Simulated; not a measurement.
# ScC: vibrational heat capacity

ScC (space group Fm3̄m, No. 225), a = 4.633 Å. The phonons behind the curve were computed with PBEsol from force constants that density-functional perturbation theory gave on 4 × 4 × 4 wavevectors (a plane-wave cutoff of 420 eV and 16 × 16 × 16 k-points), at the computed lattice constants.

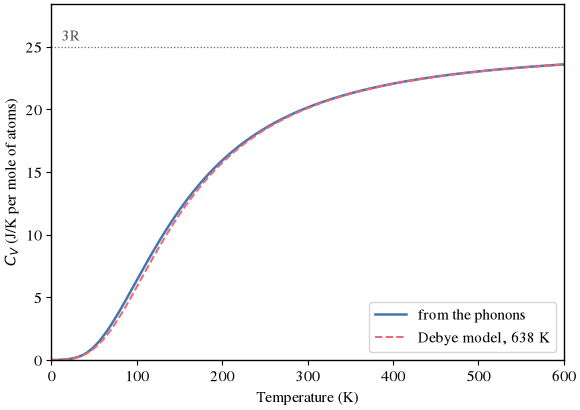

At 300 K the heat capacity is 20.2 J/K per mole of atoms, 81 % of the classical 3R = 24.9. It passes half of the classical value at 155 K. The highest phonon frequency is 491 cm⁻¹, which corresponds to 706 K: far below that temperature the stiffest modes are hardly excited. The dashed line is a Debye model with 638 K, taken from the second moment of the spectrum. It departs most near 98 K, where it is 0.5 J/K lower than the sum over the computed modes. The calculation is harmonic and at constant volume, so a measured heat capacity at constant pressure lies somewhat higher at high temperature.

The run says nothing on whether this crystal structure is the stable one.

Run time: 4.2 min on 4 threads of Arm Neoverse V1, shared host (DFPT phonons, PBEsol, ScC, 2 atoms, k-mesh 16×16×16, cutoff 420 eV, q-mesh 4×4×4).
